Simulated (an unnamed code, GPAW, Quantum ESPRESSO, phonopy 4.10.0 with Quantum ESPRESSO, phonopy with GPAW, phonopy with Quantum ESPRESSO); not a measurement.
**H4C (I-43m): converging finite-displacement phonons**

Wanted: convergence of finite-displacement phonons of H4C (I-43m).

Method: DFT LDA, plane waves, GBRV ultrasoft pseudopotentials (first level), in Quantum ESPRESSO 7.5.

### 1. Set-up

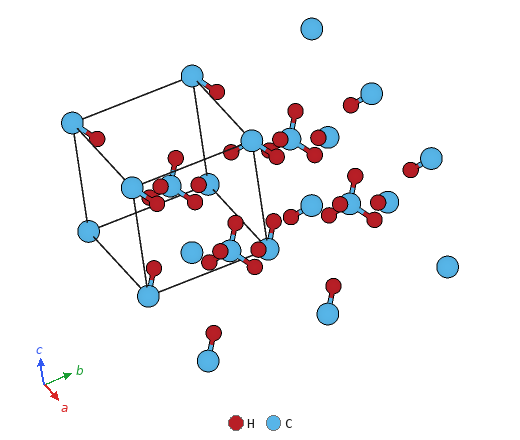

The cell as given, from a free direction (hydrogen red, carbon blue). 2×2×1 cells are drawn. This picture shows the conventional cell, with its axes. Bonds to atoms that aren't drawn are left out. Some periodic images of atoms are drawn too.

### 2. A first look

A cheap run with smearing and empty bands tells whether the crystal has a gap, which sets the smearing width and the k meshes later on.

This step: DFT LDA, scalar-relativistic, plane waves, PAW; PAW set soft_1 (unnamed code).

The input, input.yaml:

```yaml
crystal:
  lattice:
    - [2.47892468, 2.47892468, 2.47892468]
    - [-2.47892468, 2.47892468, 2.47892468]
    - [-2.47892468, -2.47892468, 2.47892468]
  atoms:
    - { symbol: H, position: [0.0, 0.0, 0.25368713] }
    - { symbol: H, position: [0.0, 0.74631287, 0.0] }
    - { symbol: H, position: [0.74631287, 0.25368713, 0.74631287] }
    - { symbol: H, position: [0.25368713, 0.0, 0.0] }
    - { symbol: C, position: [0.0, 0.0, 0.0] }
kpoints:
  mp_grid: { grid: [6, 6, 6] }
hamiltonian:
  xc: lda
  pseudopotentials: { kind: paw, paw: { folder: soft_1 }, xc_functional: pbe }
scf:
  occupations: { method: gaussian, width: 0.1 }
output:
  forces: true
  stress: true
  eigenvalues: true
```

Command:

```sh
$ dft run input.yaml --threads 2 --pin off --max-ram 5120MiB --backend cpu --events-out ev --progress --plain --runs-dir out
```

Numbers of over 12 decimals in the logs are rounded to 6 here.

The program printed:

```text
Engine: dft, aarch64-unknown-linux-gnu
Pseudopotentials: kind: paw
Pseudopotential: H, paw, valence charge 1, recommended cutoff 420 eV (normal), soft_1/H.paw
Pseudopotential: C, paw, valence charge 4, recommended cutoff 420 eV (normal), soft_1/C.paw
Functional definition: SPW92
  exchange = slater_x
  correlation = pw_c
Crystal: 5 atoms, lattice volume = 60.933 Å³
Basis set: ecut = 420 eV, 1205 PW (Γ)
Bands: 9, of which v1, the nominal top of the filled ones, is band 4 counted from 1 (3 counted from 0)
Symmetry: 24 space group operations
Space group: I-43m (ITA 217), of the structure as read, at distance tolerance 3.9e-5 Å
k-points: 16 of 216 (time reversal used)
Non-local potential: H, projectors of the file, l = 0: 2, l = 1: 1
Non-local potential: C, projectors of the file, l = 0: 2, l = 1: 2, l = 2: 1
PAW form: soft (Blöchl's): semilocal exchange-correlation on the pseudo side does not see the compensation charge
[...]
Σ components = -306.304740   (vs F -306.304740, Δ=0.00e0)
--- Forces (eV/Å), atoms counted from 1 ---
  atom   1  H     -0.19094046    -0.19094046     0.19094046
  atom   2  H      0.19094046    -0.19094046    -0.19094046
  atom   3  H     -0.19094046     0.19094046    -0.19094046
  atom   4  H      0.19094046     0.19094046     0.19094046
  atom   5  C      0.00000000    -0.00000000     0.00000000
  max |Σ_I F_I| component: 1.09e-16 eV/Å
--- Stress (GPa, compression-positive) ---
        0.617801       0.000000      -0.000000
        0.000000       0.617801       0.000000
       -0.000000       0.000000       0.617801
  P = ⅓ Tr σ = 0.6178 GPa (6.178 kbar)
--- Band table (eV; the first three rows and the last of 16) ---
  k-point 0: bands = ["-14.6430", "-6.5609", "-6.5609", "-6.5609", "0.7257", "5.6771", "5.6771", "5.6771"]
  k-point 1: bands = ["-14.5874", "-6.7820", "-6.6308", "-6.5644", "1.1778", "5.2507", "5.3418", "6.1955"]
  k-point 2: bands = ["-14.4713", "-7.1931", "-6.7651", "-6.5723", "2.1601", "4.5158", "4.6406", "7.5859"]
  k-point 15: bands = ["-14.2529", "-7.1445", "-7.1445", "-7.1445", "3.8434", "3.8434", "6.8142", "6.8142"]
[key lines of the parts left out:]
SCF converged after 7 iterations
Free energy (F): -306.304740 eV
Fermi energy:    -2.916651 eV
```

It took 0.56 s on 2 threads of Arm Neoverse V1, shared host; peak memory 0.25 GiB; 0.97 s of CPU time.

Worked out from the results:

```yaml
pressure: 0.6178 GPa
gap_on_the_k_mesh: 7.287 eV
volume_per_atom: 12.19 Å³
```

A gap of 7.3 eV opens on this mesh, so the crystal is taken as an insulator; the start stands at 0.62 GPa.

### 3. The level's own cell, Quantum ESPRESSO LDA

A level has its own equilibrium cell, which is sought here; levels that aren't relaxed below take the first one's cell. Plane waves with GBRV ultrasoft potentials: the basis doesn't move with the atoms and converges with the cutoff.

This step: DFT LDA, plane waves, GBRV ultrasoft pseudopotentials (Quantum ESPRESSO 7.5).

The input, relax.py:

```python
import os
import numpy as np
from ase.io import read, write
from ase.calculators.espresso import Espresso, EspressoProfile
from ase.constraints import FixSymmetry
from ase.optimize import BFGS
from ase.filters import FrechetCellFilter

def calculator(label):
    return Espresso(profile=EspressoProfile(command='mpirun -n 2 pw.x -nk 2', pseudo_dir=os.path.abspath('pseudo')), directory=label,
                    pseudopotentials={'H': 'H.upf', 'C': 'C.upf'}, kpts=(6, 6, 6),
                    input_data=dict(ecutwfc=61.0, ecutrho=366.0, occupations='smearing', smearing='gaussian', degauss=0.002, conv_thr=1e-10,
                                    mixing_beta=0.7, electron_maxstep=200, tprnfor=True, tstress=True))

atoms = read('POSCAR')
atoms.set_constraint(FixSymmetry(atoms, symprec=1e-3))
atoms.calc = calculator('relax')
opt = BFGS(FrechetCellFilter(atoms), trajectory='relax.traj')
if not opt.run(fmax=0.002, steps=80):
    raise RuntimeError('relaxation not converged')
print('cell', atoms.cell.cellpar().round(4), 'volume per atom', round(atoms.get_volume() / len(atoms), 4))
```

The input, POSCAR:

```
H  C 
 1.0000000000000000
     2.4789246800000000    2.4789246800000000    2.4789246800000000
    -2.4789246800000000    2.4789246800000000    2.4789246800000000
    -2.4789246800000000   -2.4789246800000000    2.4789246800000000
 H   C  
   4   1
Direct
  0.0000000000000000  0.0000000000000000  0.2536871300000000
  0.0000000000000000  0.7463128700000000  0.0000000000000000
  0.7463128700000001  0.2536871300000000  0.7463128700000001
  0.2536871300000000  0.0000000000000000  0.0000000000000000
  0.0000000000000000  0.0000000000000000  0.0000000000000000
```

Command:

```sh
$ python relax.py
```

The program printed:

```text
[banners, grids, parts of the stress and lines that vanish by symmetry left out]
[clock times left out]
Step          Energy          fmax
BFGS:    0     -220.116495        0.481498
BFGS:    1     -220.126638        0.237446
BFGS:    2     -220.130003        0.047157
BFGS:    3     -220.130126        0.050844
[...]
BFGS:   12     -220.225499        0.028054
BFGS:   13     -220.225576        0.001801
cell [  3.6796   3.6796   3.6796  70.5288 109.4712  70.5288] volume per atom 7.6705
```

Relaxation path:

```
step  energy less that of the first step (eV)  largest force (eV/Å)  volume (Å³)
   1                                   0.0000                0.4815        60.93
   2                                  -0.0101                0.2374        60.98
   3                                  -0.0135                0.0157        61.00
   4                                  -0.0136                0.0033        60.97
   5                                  -0.0147                0.0670        60.66
   6                                  -0.0168                0.1528        59.89
   7                                  -0.0232                0.3116        57.37
   8                                  -0.0415                0.5455        50.88
   9                                  -0.0596                0.6675        45.13
  10                                  -0.0730                0.7096        40.03
  11                                  -0.0824                0.6213        37.61
  12                                  -0.1017                0.3116        37.18
  13                                  -0.1090                0.0327        38.57
  14                                  -0.1091                0.0021        38.35
```

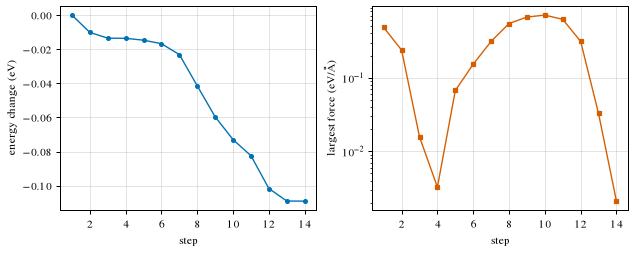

Energy and largest force along the relaxation.

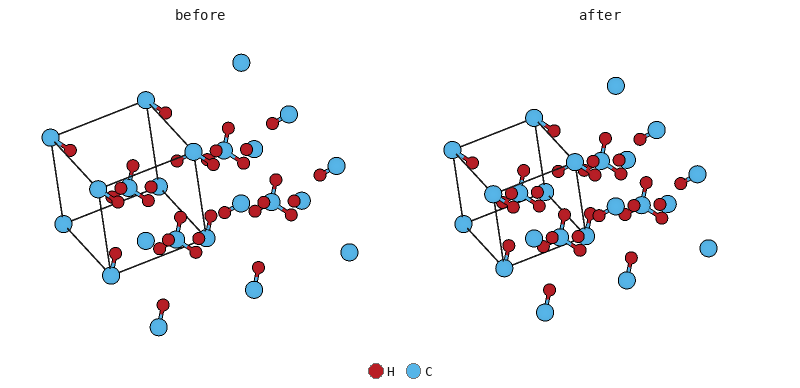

Before and after, at one scale. Bonds to atoms that aren't drawn are left out.

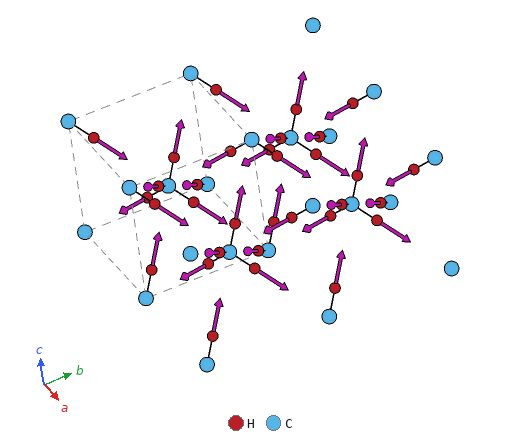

Displacements in the relaxation, exaggerated, measured against the changing cell; the longest in the cell stands for 0.17 Å. Bonds to atoms that aren't drawn are left out. 2×2×1 conventional cells are drawn. Some periodic images of atoms are drawn too.

```
     cell as run  before  after   change
           a (Å)   4.294  3.680  -14.3 %
           b (Å)   4.294  3.680  -14.3 %
           c (Å)   4.294  3.680  -14.3 %
volume (Å³/atom)   12.19   7.67  -37.1 %
```

The atoms that moved most (Å, as changes of fractional coordinates times the final cell):

```
atom      dx      dy      dz  length
  H2   0.099  -0.099  -0.099   0.171
  H3  -0.099   0.099  -0.099   0.171
  H1  -0.099  -0.099   0.099   0.171
  H4   0.099   0.099   0.099   0.171
```

Final coordinates:

```xyz
5
Lattice="2.1244 2.1244 2.1244 -2.1244 2.1244 2.1244 -2.1244 -2.1244 2.1244" Properties=species:S:1:pos:R:3 pbc="T T T"
H    -0.6376   -0.6376    0.6376
H    -1.4868    1.4868    1.4868
H    -0.6376    0.6376    3.6113
H     0.6376    0.6376    0.6376
C     0.0000    0.0000    0.0000
```

Worked out from the results:

| Quantity | Value |
| --- | --- |
| volume per atom | 7.671 Å³ |

The cutoff is raised for this step, since the stress converges more slowly than the forces and a low one would shrink the cell.

### 4. Displaced cells, Quantum ESPRESSO LDA (own cell)

At the zone centre all cells move alike, so single atoms of the unit cell are moved, by 0.02 Å along the few directions that symmetry leaves unlike. A plane-wave run of another program serves as the yardstick of the series.

The input, forces.py:

```python
import os
import numpy as np
from ase.io import read, write
from ase.calculators.espresso import Espresso, EspressoProfile
from glob import glob

def calculator(label):
    return Espresso(profile=EspressoProfile(command='mpirun -n 2 pw.x -nk 2', pseudo_dir=os.path.abspath('pseudo')), directory=label,
                    pseudopotentials={'H': 'H.upf', 'C': 'C.upf'}, kpts=(6, 6, 6),
                    input_data=dict(ecutwfc=45.0, ecutrho=270.0, occupations='smearing', smearing='gaussian', degauss=0.002, conv_thr=1e-10,
                                    mixing_beta=0.7, electron_maxstep=200, tprnfor=True, tstress=False))

forces = []
for name in sorted(glob('POSCAR-*')):
    atoms = read(name, format='vasp')
    atoms.calc = calculator(name.replace('POSCAR', 'disp'))
    forces.append(atoms.get_forces())
    print(name, 'energy', round(atoms.get_potential_energy(), 6), 'eV  largest force', round(float(abs(forces[-1]).max()), 5), 'eV/A', flush=True)
np.save('forces.npy', np.array(forces))
```

The input, POSCAR:

```
H  C 
 1.0000000000000000
     2.1244438000000003    2.1244437999999990    2.1244438000000008
    -2.1244437999999999    2.1244437999999990    2.1244438000000003
    -2.1244438000000003   -2.1244437999999972    2.1244437999999990
 H   C  
   4   1
Direct
  0.0000000000000000 -0.0000000000000000  0.3001407000000000
  0.0000000000000000  0.6998593000000000 -0.0000000000000000
  0.6998592999999999  0.3001407000000001  0.6998592999999999
  0.3001407000000000  0.0000000000000000 -0.0000000000000000
  0.0000000000000000 -0.0000000000000000 -0.0000000000000000
```

The input, displace.py:

```python
import phonopy
from phonopy.interface.calculator import read_crystal_structure, write_supercells_with_displacements

cell, info = read_crystal_structure('POSCAR', interface_mode='vasp')
ph = phonopy.Phonopy(cell, supercell_matrix=[1, 1, 1], primitive_matrix='P')
ph.generate_displacements(distance=0.02)
write_supercells_with_displacements('vasp', ph.supercell, ph.supercells_with_displacements)
ph.save('phonopy_disp.yaml')
print(len(ph.supercells_with_displacements), 'displaced supercells of', len(ph.supercell), 'atoms')
```

Command:

```sh
$ python displace.py
$ python forces.py
```

The program printed:

```text
POSCAR-001 energy -220.222051 eV  largest force 0.14948 eV/A
POSCAR-002 energy -220.222024 eV  largest force 0.15304 eV/A
POSCAR-003 energy -220.213231 eV  largest force 0.59718 eV/A
POSCAR-004 energy -220.213895 eV  largest force 0.53901 eV/A
```

Hardware: 2 MPI ranks.

The largest force components lie between 0.15 and 0.60 eV/Å. The forces are taken at 45 Ry, well under the cutoff of the relaxation, so they carry a larger basis error.

### 5. From forces to phonons, Quantum ESPRESSO LDA (own cell)

Forces over shifts give the constants, symmetry fills in the rest, and the drift of the forces is removed so that the acoustic modes vanish at Γ.

The input, phonons.py:

```python
import numpy as np
import phonopy

ph = phonopy.load('phonopy_disp.yaml', produce_fc=False, is_nac=False)
f = np.load('forces.npy')
ph.forces = f - f.mean(axis=1, keepdims=True)
ph.produce_force_constants()
ph.symmetrize_force_constants()
ph.run_qpoints([[0, 0, 0]])
print('THz', np.round(ph.qpoints.frequencies[0], 3))
ph.set_irreps([0, 0, 0], degeneracy_tolerance=0.05)
ph.show_irreps()
```

Command:

```sh
$ python phonons.py
```

The program printed:

```text
THz [-0.    -0.    -0.     6.311  6.311  6.311 36.799 36.799 36.799 42.707
 42.707 87.797 92.363 92.363 92.363]

-------------------------------
  Irreducible representations
-------------------------------
q-point: [0. 0. 0.]
Point group: -43m
Point group at q-point: -43m

Original rotation matrices:

     1         2         3         4         5         6
 --------  --------  --------  --------  --------  --------
  1  0  0  -1  0  1   0 -1 -1   0  1  0   0  1  1   0 -1  0
  0  1  0   1  0  0  -1  0  1   0 -1 -1   0 -1  0  -1  0  0
  0  0  1  -1 -1  0   0  0 -1   1  1  0   1  1  0   0  0  1

     7         8         9        10        11        12
 --------  --------  --------  --------  --------  --------
 -1  0  0   1  0 -1   0  1  0   1  0  0  -1  0  1   0 -1 -1
  1  0 -1   0  1  1  -1 -1  0   0  0 -1   1  1  0   0  0  1
 -1 -1  0   0  0 -1   0  1  1   0 -1  0  -1  0  0   1  0 -1

    13        14        15        16        17        18
 --------  --------  --------  --------  --------  --------
  0 -1  0  -1  0  0   1  0 -1   0  1  1  -1 -1  0   0  0 -1
  0  0 -1   1  1  0   0  0  1  -1 -1  0   1  0  0  -1  0  1
  1  0  0  -1  0  1   0 -1 -1   0  1  0  -1  0  1   0 -1 -1

    19        20        21        22        23        24
 --------  --------  --------  --------  --------  --------
  1  1  0   0  0  1   0  0 -1   1  1  0   0  0  1  -1 -1  0
  0 -1 -1   0  1  0   0  1  1   0 -1  0  -1  0  0   1  0 -1
  0  1  0   1  0  0   1  0 -1   0  1  1   0 -1  0  -1  0  0

Transformation matrix:

-0.500 -0.500 -0.500
 0.500  0.500 -0.500
 0.500 -0.500 -0.500

Rotation matrices after transformation matrix:

     E        S4        C2        S4        C2        sgd
 --------  --------  --------  --------  --------  --------
  1  0  0   0  1  0  -1  0  0   0 -1  0   1  0  0   0  1  0
  0  1  0  -1  0  0   0 -1  0   1  0  0   0 -1  0   1  0  0
  0  0  1   0  0 -1   0  0  1   0  0 -1   0  0 -1   0  0  1

    C2        sgd       C3        sgd       C3        S4
 --------  --------  --------  --------  --------  --------
 -1  0  0   0 -1  0   0  0  1   0  0 -1   0  0  1   0  0 -1
  0  1  0  -1  0  0   1  0  0   0  1  0  -1  0  0   0 -1  0
  0  0 -1   0  0  1   0  1  0  -1  0  0   0 -1  0   1  0  0

    C3        sgd       C3        S4        C3        S4
 --------  --------  --------  --------  --------  --------
  0  0 -1   0  0  1   0  0 -1   0  0  1   0  1  0  -1  0  0
  1  0  0   0  1  0  -1  0  0   0 -1  0   0  0  1   0  0 -1
  0 -1  0   1  0  0   0  1  0  -1  0  0   1  0  0   0  1  0

    C3        sgd       C3        sgd       C3        S4
 --------  --------  --------  --------  --------  --------
  0 -1  0   1  0  0   0 -1  0   1  0  0   0  1  0  -1  0  0
  0  0  1   0  0 -1   0  0 -1   0  0  1   0  0 -1   0  0  1
 -1  0  0   0 -1  0   1  0  0   0  1  0  -1  0  0   0 -1  0

Character table:

  1 (  -0.000): T2
    ( 3,   0.0) ( 1, 180.0) ( 1, 180.0) ( 1, 180.0) ( 1, 180.0) ( 1,   0.0)
    ( 1, 180.0) ( 1,   0.0) ( 0,   0.0) ( 1,   0.0) ( 0,   0.0) ( 1, 180.0)
    ( 0,   0.0) ( 1,   0.0) ( 0,   0.0) ( 1, 180.0) ( 0,   0.0) ( 1, 180.0)
    ( 0,   0.0) ( 1,   0.0) ( 0,   0.0) ( 1,   0.0) ( 0,   0.0) ( 1, 180.0)

  4 (   6.311): T1
    ( 3,   0.0) ( 1,   0.0) ( 1, 180.0) ( 1,   0.0) ( 1, 180.0) ( 1, 180.0)
    ( 1, 180.0) ( 1, 180.0) ( 0,   0.0) ( 1, 180.0) ( 0,   0.0) ( 1,   0.0)
    ( 0,   0.0) ( 1, 180.0) ( 0,   0.0) ( 1,   0.0) ( 0,   0.0) ( 1,   0.0)
    ( 0,   0.0) ( 1, 180.0) ( 0,   0.0) ( 1, 180.0) ( 0,   0.0) ( 1,   0.0)

  7 (  36.799): T2
    ( 3,   0.0) ( 1, 180.0) ( 1, 180.0) ( 1, 180.0) ( 1, 180.0) ( 1,   0.0)
    ( 1, 180.0) ( 1,   0.0) ( 0,   0.0) ( 1,   0.0) ( 0,   0.0) ( 1, 180.0)
    ( 0,   0.0) ( 1,   0.0) ( 0,   0.0) ( 1, 180.0) ( 0,   0.0) ( 1, 180.0)
    ( 0,   0.0) ( 1,   0.0) ( 0,   0.0) ( 1,   0.0) ( 0,   0.0) ( 1, 180.0)

 10 (  42.707): E
    ( 2,   0.0) ( 0,   0.0) ( 2,   0.0) ( 0,   0.0) ( 2,   0.0) ( 0,   0.0)
    ( 2,   0.0) ( 0,   0.0) ( 1, 180.0) ( 0,   0.0) ( 1, 180.0) ( 0,   0.0)
    ( 1, 180.0) ( 0,   0.0) ( 1, 180.0) ( 0,   0.0) ( 1, 180.0) ( 0,   0.0)
    ( 1, 180.0) ( 0,   0.0) ( 1, 180.0) ( 0,   0.0) ( 1, 180.0) ( 0,   0.0)

 12 (  87.797): A1
    ( 1,   0.0) ( 1,   0.0) ( 1,   0.0) ( 1,   0.0) ( 1,   0.0) ( 1,   0.0)
    ( 1,   0.0) ( 1,   0.0) ( 1,   0.0) ( 1,   0.0) ( 1,   0.0) ( 1,   0.0)
    ( 1,   0.0) ( 1,   0.0) ( 1,   0.0) ( 1,   0.0) ( 1,   0.0) ( 1,   0.0)
    ( 1,   0.0) ( 1,   0.0) ( 1,   0.0) ( 1,   0.0) ( 1,   0.0) ( 1,   0.0)

 13 (  92.363): T2
    ( 3,   0.0) ( 1, 180.0) ( 1, 180.0) ( 1, 180.0) ( 1, 180.0) ( 1,   0.0)
    ( 1, 180.0) ( 1,   0.0) ( 0,   0.0) ( 1,   0.0) ( 0,   0.0) ( 1, 180.0)
    ( 0,   0.0) ( 1,   0.0) ( 0,   0.0) ( 1, 180.0) ( 0,   0.0) ( 1, 180.0)
    ( 0,   0.0) ( 1,   0.0) ( 0,   0.0) ( 1,   0.0) ( 0,   0.0) ( 1, 180.0)
```

Numbers from this step:

```yaml
highest_optical_zone_centre_mode_no_lo_to_term: 3081 cm⁻¹
lowest_optical_zone_centre_mode: 210.5 cm⁻¹
```

No LO-TO term; unit eigenvectors of the mass-weighted matrix. The modes at Γ (shares of kinetic energy by element, %):

```
mode  frequency (cm⁻¹)  symmetry  H %  C %
   1               0.0        T2   25   75
   2               0.0        T2   25   75
   3               0.0        T2   25   75
   4             210.5        T1  100    0
   5             210.5        T1  100    0
   6             210.5        T1  100    0
   7            1227.5        T2   84   16
   8            1227.5        T2   84   16
   9            1227.5        T2   84   16
  10            1424.5         E  100    0
  11            1424.5         E  100    0
  12            2928.6        A1  100    0
  13            3080.9        T2   91    9
  14            3080.9        T2   91    9
  15            3080.9        T2   91    9
```

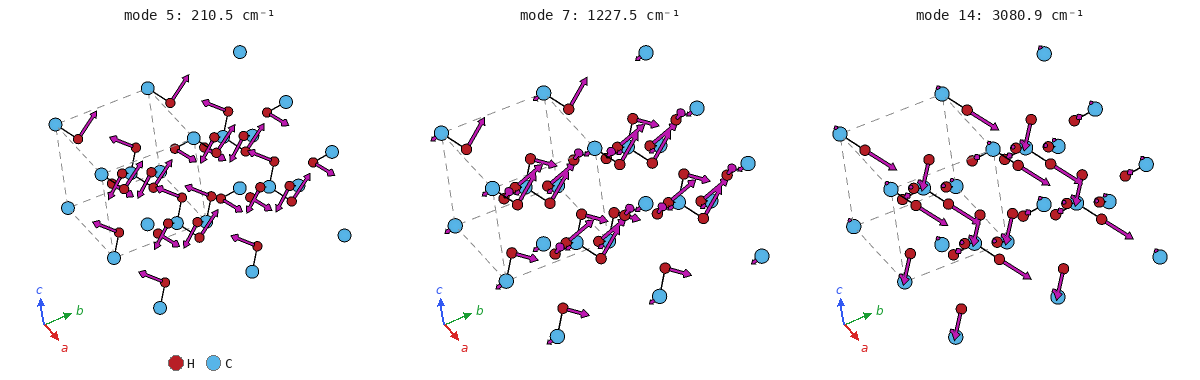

Displacement patterns of modes 5, 7 and 14 at Γ; arrows are exaggerated. Bonds to atoms that aren't drawn are left out. 2×2×1 conventional cells are drawn. Some periodic images of atoms are drawn too.

The lowest optical mode at Γ lies at 210 cm⁻¹.

### 6. Displaced cells, grid spacing 0.13 Å

On a coarse grid the energy ripples as an atom moves between points, which second derivatives magnify. Atomic orbitals (sz(dzp)) on a grid make a smaller and less complete basis than plane waves.

This step: DFT LDA, scalar-relativistic, numerical atomic orbitals (sz(dzp)), GPAW PAW setups (GPAW 26.7.0).

The input, forces.py:

```python
import os
import numpy as np
from ase.io import read, write
from gpaw import GPAW, FermiDirac
from glob import glob
from ase.parallel import parprint, world

def calculator(label):
    return GPAW(mode='lcao', basis='sz(dzp)', h=0.13, xc='LDA', kpts={'size': (6, 6, 6), 'gamma': True},
                occupations=FermiDirac(0.01), convergence={'density': 1e-7}, maxiter=200, txt=label + '.txt')

forces = []
for name in sorted(glob('POSCAR-*')):
    atoms = read(name, format='vasp')
    atoms.calc = calculator(name.replace('POSCAR', 'disp'))
    forces.append(atoms.get_forces())
    parprint(name, 'energy', round(atoms.get_potential_energy(), 6), 'eV  largest force', round(float(abs(forces[-1]).max()), 5), 'eV/A', flush=True)
if world.rank == 0:
    np.save('forces.npy', np.array(forces))
```

POSCAR is that of step 4.

displace.py is that of step 4.

Command:

```sh
$ python displace.py
$ mpirun -n 2 gpaw python forces.py
```

The program printed:

```text
POSCAR-001 energy -21.830244 eV  largest force 1.78446 eV/A
POSCAR-002 energy -21.867465 eV  largest force 1.64843 eV/A
POSCAR-003 energy -21.837795 eV  largest force 2.11117 eV/A
POSCAR-004 energy -21.838571 eV  largest force 1.77832 eV/A
```

The largest force components lie between 1.6 and 2.1 eV/Å.

[end of part 1 of 3]

[Host names and launcher messages were left out of these logs when they were recorded.]

[Logs are printed without paths, hosts, clocks, repeated set-up lines and the standing remarks that a program may print on its own settings, such as how far it seeks lower states.]

[Hosts, paths, dates, database ids (printed as entryN), source tags and the programs' standing remarks are cut or masked in the printed files.]
